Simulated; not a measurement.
# Image charges in a defect calculation: V_Ca–I_O in CaO

A pair of a Ca vacancy and I on an O site (V_Ca–I_O) in CaO (Fm3̄m), in a supercell of 54 atoms, by r²SCAN. The same total energies are turned into formation energies twice: with the image charges screened by the host's static dielectric constant, and with no screening of the image charge.

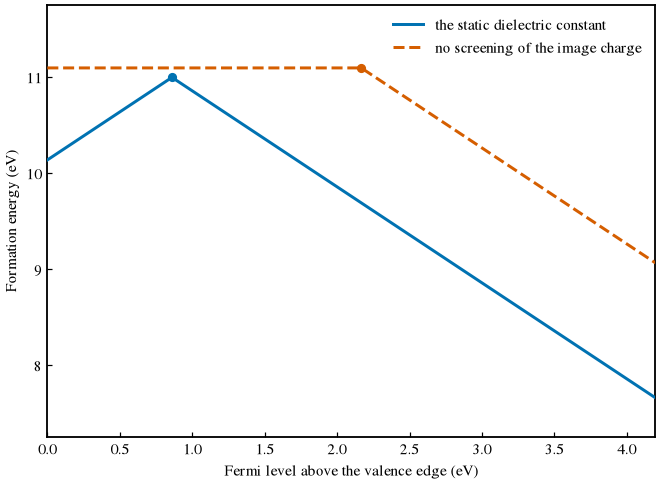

| charge state | static dielectric constant (eV) | no screening of the image charge (eV) | difference (eV) |
| --- | --- | --- | --- |
| +1 | 10.14 | 11.54 | 1.40 |
| 0 | 11.10 | 11.10 | 0.00 |
| −1 | 11.86 | 13.27 | 1.41 |

The image correction then takes the full Coulomb energy of point charges in vacuum; the state −1 shifts up by 1.41 eV, while the neutral one stays. The lowest states through the gap then read 0 → −1 in place of +1 → −1. Energies are for the Fermi level at the valence edge, with pure elements as references.

Wall times in the study that this comes from, which may hold more runs than are used here, all on 4 threads of Arm Neoverse V1, shared host:

| run | level | formula | atoms | charge | k-mesh | cutoff | runs | wall time |
| --- | --- | --- | --- | --- | --- | --- | --- | --- |
| relaxation of atoms | r2SCAN, spin-polarised | Ca26IO26 | 53 | -2 to +1 | 1×1×1 | 500 eV | 4 | 6.2 to 18 min each |
| relaxation of atoms | r2SCAN | Ca26IO26 | 53 | -1 to +1 | 1×1×1 | 500 eV | 2 | 2.9 to 7.1 min each |
| SCF and bands | r2SCAN | CaO | 2 | 0 | 3×3×3 to 6×6×6 | 500 eV | 2 | 1.1 to 1.3 s each |
| SCF and fields at the nuclei, from a saved state | r2SCAN, spin-polarised | Ca26IO26 | 53 | -2 to +1 | 2×2×2 | 500 eV | 4 | 4.1 to 4.4 min each |
| SCF, from a saved state | r2SCAN, spin-polarised | Ca26IO26 | 53 | 0 | 2×2×2 | 500 eV | 5 | 4.5 to 5.8 min each |
| SCF, from a saved state | r2SCAN | Ca26IO26 | 53 | -1 to +1 | 2×2×2 | 500 eV | 2 | 95 s to 1.9 min each |
| place-levels (post-processing) | r2SCAN | Ca26IO26 | 53 | 0 | – | – | 1 | 0.69 s |
| place-levels (post-processing) (altered settings) | r2SCAN | Ca26IO26 | 53 | 0 | – | – | 1 | 0.66 s |

Each time is that of one step. Some steps read the files of earlier runs, which need not all be listed here.
